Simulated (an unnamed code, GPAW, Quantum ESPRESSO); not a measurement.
# Bands by layer and vacuum level of monolayer YCl, part 6 of 8

Aim: the bands that angle-resolved photoemission would see on monolayer YCl, and the vacuum level.

unnamed code, Quantum ESPRESSO 7.5 and GPAW 26.7.0; DFT, PBEsol, plane-wave PAW, default files, scalar-relativistic (the session's first sound run).

So far, work function, upper face (eV): step 3 (relaxing the atoms, PBEsol) 4.63; step 4 (layer-resolved bands, DOS and potential, PBEsol) 4.61; step 6 (Quantum ESPRESSO: planar potential) 4.61.

## (9) GPAW, plane waves

This step: DFT, PBEsol, PAW datasets of GPAW, plane waves, scalar-relativistic (GPAW 26.7.0).

GPAW, with its own PAW datasets and plane waves, is a further check on the main run's cell.

The input, run.py:

```python
import json
import numpy as np
from ase import Atoms
from ase.parallel import paropen
from gpaw import GPAW, PW, FermiDirac, Mixer, MixerDif, setup_paths

setup_paths.insert(0, '.')
atoms = Atoms(['Cl', 'Y', 'Y', 'Cl'],
              cell=[[3.7523, 0.0, 0.0], [-1.87615, 3.249587, 0.0], [0.0, 0.0, 21.149085]],
              scaled_positions=[[0.333333, 0.666667, 0.645642], [0.0, 0.0, 0.565562], [0.666667, 0.333333, 0.434438], [0.333333, 0.666667, 0.354358]],
              pbc=(True, True, True))
params = dict(mode=PW(420),
              xc='PBEsol',
              kpts={'size': (12, 12, 1), 'gamma': True},
              occupations=FermiDirac(0.02),
              nbands=-8,
              maxiter=200,
              txt='gs.txt',
              mixer=Mixer(0.05, 8, 80))
atoms.calc = calc = GPAW(**params)
atoms.get_potential_energy()
ef = calc.get_fermi_level()
nk, ns = len(calc.get_ibz_k_points()), calc.get_number_of_spins()
out = dict(free=atoms.get_potential_energy(force_consistent=True), ef=ef, nel=calc.get_number_of_electrons(), cell=atoms.cell[:], frac=atoms.get_scaled_positions(wrap=False),
           eig=[[calc.get_eigenvalues(k, s) for k in range(nk)] for s in range(ns)], forces=atoms.get_forces(apply_constraint=False))
out['v'] = calc.get_electrostatic_potential().mean(axis=(0, 1))
out['site_potential'] = calc.get_atomic_electrostatic_potentials()
dos = calc.dos(shift_fermi_level=False)
e = ef + np.arange(-30, 12, 0.05)
out['e'], out['dos'] = e - ef, dos.raw_dos(e, width=0.12)
kpts = [[0.333333, 0.333333, 0.0], [0.316667, 0.316667, 0.0], [0.3, 0.3, 0.0], [0.283333, 0.283333, 0.0], ..., [0.35, 0.3, 0.0]]  # list cut here
bands = calc.fixed_density(kpts=kpts, symmetry='off', txt='bands.txt', convergence={'bands': -2})
out['band_e'] = [[bands.get_eigenvalues(k, s) for k in range(len(kpts))] for s in range(ns)]
bands.write('bands.gpw', mode='all')
with paropen('out.json', 'w') as f:
    json.dump(out, f, default=lambda a: a.tolist())
```

The run is started by

```bash
gpaw-setup -f PBEsol Cl > setup.log
gpaw-setup -f PBEsol Y > setup.log
OMP_NUM_THREADS=1 mpirun -n 4 gpaw python run.py > run.log
```

Numbers of over 12 decimals in the logs are rounded to 6 here.

Output:

```text
__  _  _
 | _ |_)|_||  |
 |__||  | ||/\| - 26.7.0

units:  Angstrom and eV
cores:  4
OpenMP: True

Versions:

Paths:

Git-hashes:

OMP_NUM_THREADS: 1

Environment variables:
  GPAW_CPUPY:          False
  GPAW_DEBUG:          False
  GPAW_MPI_BACKEND:    cgpaw
  GPAW_MPI_OPTIONS:    None
  GPAW_NO_C_EXTENSION: False
  GPAW_NO_GPU_MPI:     False
  GPAW_TRACE:          False
  GPAW_USE_GPUS:       False

Input parameters:
  mode=PW(ecut=420.0),
  kpts=MonkhorstPack(size=(12, 12, 1), gamma=True),
  maxiter=200,
  mixer=Pulay(name='pulay', nmaxold=8, beta=0.05, weight=80, sigma=0.015, g_ss=None),
  nbands=-8,
  occupations=Occupations(name='fermi-dirac', width=0.02, fixmagmom=False),
  xc=XC(name='PBEsol')

Diagonalizing LCAO Hamiltonian
Converting LCAO to pw mode

        Cl

       Y

            Y
        Cl

Atoms  # Å, Bohr magnetons
|   | symbol |         x |        y |         z |    initial magnetic moments |
|---|--------|-----------|----------|-----------|-----------------------------|
| 0 |     Cl | -0.000002 | 2.166392 | 13.654738 | ( 0.0000,  0.0000,  0.0000) |
| 1 |      Y |  0.000000 | 0.000000 | 11.961119 | ( 0.0000,  0.0000,  0.0000) |
| 2 |      Y |  1.876152 | 1.083195 |  9.187966 | ( 0.0000,  0.0000,  0.0000) |
| 3 |     Cl | -0.000002 | 2.166392 |  7.494347 | ( 0.0000,  0.0000,  0.0000) |

Unit cell  # Å
| periodic |         x |        y |         z |   lengths |     angles |
|----------|-----------|----------|-----------|-----------|------------|
|      yes |  3.752300 | 0.000000 |  0.000000 |  3.752300 |  90.000000 |
|      yes | -1.876150 | 3.249587 |  0.000000 |  3.752300 |  90.000000 |
|      yes |  0.000000 | 0.000000 | 21.149085 | 21.149085 | 120.000001 |

Number of symmetries: 1
Symmetry operations  # r_c * U_cc + t_c -> r_c
|   | kind |            matrix            |
|---|------|------------------------------|
| 0 |  E   |  1, 0, 0,  0, 1, 0,  0, 0, 1 |

BZ-sampling:
  Number of BZ points: 144
  Number of IBZ points: 74

  Monkhorst-Pack size: [12, 12, 1]
  Monkhorst-Pack shift: [0.041667, 0.041667, 0.0]

K-points  # in reciprocal-cell coordinates
|     |                                coordinates |     weight |
|-----|--------------------------------------------|------------|
|   0 | ( -0.00000000,  -0.00000000,   0.00000000) | 0.00694444 |
|   1 | ( -0.00000000,   0.08333333,   0.00000000) | 0.01388889 |
|   2 | ( -0.00000000,   0.16666667,   0.00000000) | 0.01388889 |
|   3 | ( -0.00000000,   0.25000000,   0.00000000) | 0.01388889 |
|   4 | ( -0.00000000,   0.33333333,   0.00000000) | 0.01388889 |
|   5 | ( -0.00000000,   0.41666667,   0.00000000) | 0.01388889 |
|   6 | ( -0.00000000,   0.50000000,   0.00000000) | 0.00694444 |
|   7 | (  0.08333333,  -0.41666667,   0.00000000) | 0.01388889 |
|   8 | (  0.08333333,  -0.33333333,   0.00000000) | 0.01388889 |
|   9 | (  0.08333333,  -0.25000000,   0.00000000) | 0.01388889 |
| ... |                                            |            |
|  73 | (  0.50000000,   0.50000000,   0.00000000) | 0.00694444 |

Plane wave coefficients: 5064
Cutoff: 420.0 eV

Spin-components: 1 (collinear spins)
Bands:           26
Projectors:      22
Spin-degeneracy: 2
Datatype:        complex128

  Storage: CPU
  Wave functions: 155_120_576 bytes (38_780_144 per core)
  Projectors: 143_188_224 bytes (35_797_056 per core)

Parallelization:
  kpt:    4
  domain: 1
  band:   1

Density:
  Valence electrons: 36.0
  Components: 1
  Grid points: [ 18  18 100]
  Charge: 0.0  # |e|

Potential:
  Grid points: [ 18  18 100]

species:
  Cl:
    name:    Chlorine
    Z:       17.0
    valence: 7
    core:    10
    charge:  0.0  # [|e|]
    compensation charges:
      type: gauss
      rc: 0.25  # [Å]
      lmax: 2
    cutoffs:
      filter: 1.40  # [Å]
      core: 1.49  # [Å]
    projectors
    | kind |    occ | energy [eV] | rcut [Å] |
    |------|--------|-------------|----------|
    |   3s |  2.000 |     -20.615 |    0.794 |
    |   3p |  5.000 |      -8.561 |    0.794 |
    |    s |        |       6.597 |    0.794 |
    |    p |        |      18.651 |    0.794 |
    |    d |        |       0.000 |    0.794 |

    Using partial waves for Cl as LCAO basis

  Y:
    name:    Yttrium
    Z:       39.0
    valence: 11
    core:    28
    charge:  0.0  # [|e|]
    compensation charges:
      type: gauss
      rc: 0.40  # [Å]
      lmax: 2
    cutoffs:
      filter: 2.39  # [Å]
      core: 1.70  # [Å]
    projectors
    | kind |    occ | energy [eV] | rcut [Å] |
    |------|--------|-------------|----------|
    |   4s |  2.000 |     -47.929 |    1.328 |
    |   5s |  2.000 |      -4.119 |    1.328 |
    |   4p |  6.000 |     -27.892 |    1.318 |
    |   5p |  0.000 |      -1.425 |    1.318 |
    |   4d |  1.000 |      -2.527 |    1.286 |
    |    d |        |      24.684 |    1.286 |

    Using partial waves for Y as LCAO basis

Reference energy: -209147.085823  # eV

eigensolver:
  PPCG
  Converge bands: occupied
  niter=2

density mixing:
  Pulay-Mixer
  Linear mixing parameters: 0.05
  Old densities: 8
  Fourier metric: weight=80, sigma=0.015

occupation numbers:
  Fermi-Dirac:
    width: 0.0200  # eV

poisson solver:
  ecut: 3360.0  # eV

xc functional:
  name: PBEsol with 2 nearest neighbor stencil

convergence criteria:
- Maximum [total energy] change in last 3 cyles: 0.0005 eV / valence electron
- Maximum integral of absolute [dens]ity change: 0.0001 electrons / valence electron
- Maximum integral of absolute [eigenst]ate change: 4e-08 eV^2 / valence electron
maximum number of iterations: 200

SCF iterations
|iter     |      energy | eigst |  dens |
|---------|-------------|-------|-------|
|iter:   1|  -20.408047 | -0.25 |       |
|iter:   2|  -20.262053 | -1.71 | -1.24 |
|iter:   3|  -19.958455 | -1.43 | -1.30 |
|iter:   4|  -19.938574 | -2.74 | -1.52 |
|iter:   5|  -19.906419 | -2.06 | -1.57 |
|iter:   6|  -19.906562 | -3.84 | -1.90 |
|iter:   7|  -19.911494c| -3.33 | -1.96 |
|iter:   8|  -19.911208c| -4.38 | -2.62 |
|iter:   9|  -19.911211c| -4.46 | -2.80 |
|iter:  10|  -19.911173c| -5.77 | -3.45 |
|iter:  11|  -19.911156c| -5.82 | -3.50 |
|iter:  12|  -19.911158c| -7.10 | -3.91 |
|iter:  13|  -19.911156c| -7.61c| -3.92 |
|iter:  14|  -19.911164c| -6.96 | -3.96 |
|iter:  15|  -19.911165c| -7.63c| -4.56c|

Converged in 15 steps
Energy contributions relative to reference atoms: (reference = -209147.085823)

Energy contributions:
  Kinetic:          10.837475
  Coulomb:         -11.114728
  Zero:             -0.444266
  External:          0.000000
  Xc:              -19.179657
  Entropy:          -0.019978
  Spinorbit:         0.000000
  ----------------------------
  Free energy:     -19.921153
  Extrapolated:    -19.911165

dipole moment: (-6.094821, -12.682393, 0.000036)  # |e|*Ang

Fermi level: -0.270
Eigenvalues  # (at kpt = [-0.000, -0.000, 0.000])
| band index |      eig [eV] | occ [0-2] |
|------------|---------------|-----------|
|          0 |       -43.001 |     2.000 |
|        ... |               |           |
|         10 |        -5.796 |     2.000 |
|         11 |        -5.568 |     2.000 |
|         12 |        -4.469 |     2.000 |
|         13 |        -4.469 |     2.000 |
|         14 |        -4.442 |     2.000 |
|         15 |        -4.442 |     2.000 |
|         16 |        -2.145 |     2.000 |
|         17 |        -0.363 |     1.981 |
|         18 |         1.464 |     0.000 |
|         19 |         1.464 |     0.000 |
|         20 |         1.679 |     0.000 |
|         21 |         2.065 |     0.000 |
|         22 |         2.065 |     0.000 |
|         23 |         2.639 |     0.000 |
|         24 |         2.639 |     0.000 |
|         25 |         2.733 |     0.000 |

No gap
No difference between direct/indirect transitions

Forces  # eV/Ang
|        x |        y |        z |
|----------|----------|----------|
|  0.00000 | -0.00000 |  0.05145 |  # Cl   0
| -0.00000 |  0.00000 |  0.06131 |  # Y    1
| -0.00000 |  0.00000 | -0.06156 |  # Y    2
|  0.00000 | -0.00000 | -0.05144 |  # Cl   3

  Forces:   0.242  #

Max RSS: 342.137  # MiB
```

This step gave:

```
free energy               : -19.92 eV
Fermi energy              : -0.2704 eV
work function, upper face : 4.608 eV
work function, lower face : 4.608 eV
DOS at the Fermi level    : 10.68 states/eV/cell
```

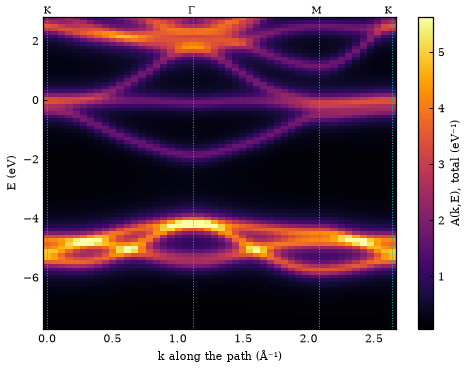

A(k,E), total over k along the path and E. Zero: Fermi level.

Peaks of A(k,E) at the labelled points: for each region the eleven nearest the zero at most, each over 6 % of that point's highest, and the highest may be left out; weight and spread sum the levels within three half widths or 0.3 eV, so near peaks share levels. Peaks of the spectral function, the first 40 of 47 rows:

| point | weight on | E (eV) | A (1/eV) | weight near the peak | rms spread of levels (eV) |
| --- | --- | --- | --- | --- | --- |
| K | total | -5.14 | 4.974 | 6 | 0.276 |
| K | total | -4.76 | 4.126 | 4 | 0.199 |
| K | total | -0.02 | 3.616 | 3 | 0.17 |
| K | total | 2.48 | 3.524 | 3 | 0.239 |
| K | top | -5.14 | 2.431 | 2.92 | 0.275 |
| K | top | -4.76 | 1.984 | 1.941 | 0.199 |
| K | top | -0.02 | 0.464 | 0.352 | 0.159 |
| K | top | 2.48 | 1.026 | 0.815 | 0.224 |
| K | middle | -0.02 | 2.688 | 2.296 | 0.172 |
| K | middle | 2.48 | 1.471 | 1.371 | 0.249 |
| Γ | total | -5.38 | 2.59 | 2 | 0.114 |
| Γ | total | -4.18 | 6.442 | 4 | 0.014 |
| Γ | total | -1.88 | 1.692 | 1 | 0 |
| Γ | total | -0.1 | 1.71 | 1 | 0 |
| Γ | total | 1.78 | 4.401 | 5 | 0.271 |
| Γ | total | 2.32 | 4.042 | 6 | 0.414 |
| Γ | top | -5.36 | 1.149 | 0.874 | 0.114 |
| Γ | top | -4.18 | 3.135 | 1.954 | 0.014 |
| Γ | top | -1.88 | 0.293 | 0.16 | 0 |
| Γ | top | -0.1 | 0.393 | 0.227 | 0 |
| Γ | top | 1.78 | 1.03 | 1.17 | 0.265 |
| Γ | top | 2.32 | 0.94 | 1.457 | 0.427 |
| Γ | middle | -5.5 | 0.339 | 0.251 | 0.107 |
| Γ | middle | -4.18 | 0.171 | 0.092 | 0.014 |
| Γ | middle | -1.88 | 1.107 | 0.68 | 0 |
| Γ | middle | -0.1 | 0.924 | 0.545 | 0 |
| Γ | middle | 1.76 | 2.348 | 2.66 | 0.276 |
| Γ | middle | 2.32 | 2.162 | 3.086 | 0.4 |
| M | total | -5.74 | 3.41 | 2 | 0.003 |
| M | total | -4.78 | 4.225 | 4 | 0.167 |
| M | total | -4.5 | 4.159 | 4 | 0.167 |
| M | total | -0.5 | 2.284 | 3 | 0.213 |
| M | total | -0.14 | 3.158 | 3 | 0.213 |
| M | total | 1.14 | 1.755 | 1 | 0 |
| M | total | 2.48 | 1.708 | 1 | 0 |
| M | top | -5.74 | 1.655 | 0.973 | 0.003 |
| M | top | -4.78 | 2.015 | 1.93 | 0.167 |
| M | top | -4.5 | 2.021 | 1.93 | 0.167 |
| M | top | -0.5 | 0.343 | 0.448 | 0.215 |
| M | top | -0.12 | 0.488 | 0.448 | 0.215 |

The planar mean, electrostatic potential oscillates, so the rows of the table below give means over windows of 1 Å about each position, cut where the curve ends. Its maxima inside the range that stand out by 2 % of the span (Å: eV): 8.2: -3.64, 10.6: 1.18, 12.9: -3.64. Its minima: 7.5: -13.5, 9.2: -16.3, 11.9: -16.3, 13.6: -13.5.

From the Fermi level. The planar mean, electrostatic potential by z; means over each step:

```
z (Å)  planar mean, electrostatic potential (eV)
    0                                       4.61
    1                                       4.61
    2                                       4.61
    3                                       4.61
    4                                       4.61
    5                                       4.59
    6                                       4.23
    7                                      -3.66
    8                                      -6.96
    9                                      -12.6
   10                                      -3.53
   11                                      -1.80
   12                                      -13.2
   13                                      -6.07
   14                                      -5.99
   15                                       3.98
   16                                       4.59
   17                                       4.61
   18                                       4.61
   19                                       4.61
   20                                       4.61
   21                                       4.61
```

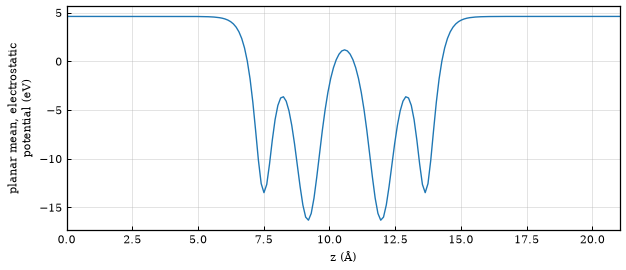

Planar mean, electrostatic potential against z.

The DOS has structure finer than the step of the table below, so its rows give means over 2 eV, whole bins alone (the curve runs from -24 to 2.6 eV). Peaks (eV: height): -22.7: 30.6, -16.3: 13.1, -4.8: 14.6, 0.0: 10.7, 2.4: 7.01.

The DOS by E, zero at the Fermi level; means over each step:

```
E (eV)  DOS (states/eV/cell)
   -22                  5.51
   -20                     0
   -18                     0
   -16                  2.00
   -14                     0
   -12                     0
   -10                     0
    -8                     0
    -6                  2.26
    -4                  3.74
    -2                 0.440
     0                  2.45
```

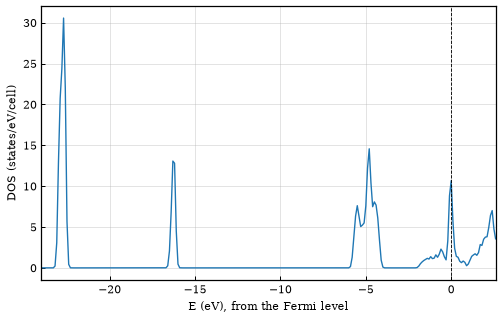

DOS against E.

Levels are drawn here with a half width of 0.2 eV, so heights of A(k,E) don't compare between steps with other widths.

(Continued in part 7 of 8.)

[Logs are printed without paths, hosts, clocks, repeated set-up lines and the standing remarks that a program may print on its own settings, such as how far it seeks lower states.]

[Hosts, paths, dates, database ids (printed as entryN), source tags and the programs' standing remarks are cut or masked in the printed files.]

[Maps of the electrostatic potential energy from the unnamed code leave out the sawtooth potential of an applied field or a dipole correction, so their vacuum need not be flat; work functions include it.]
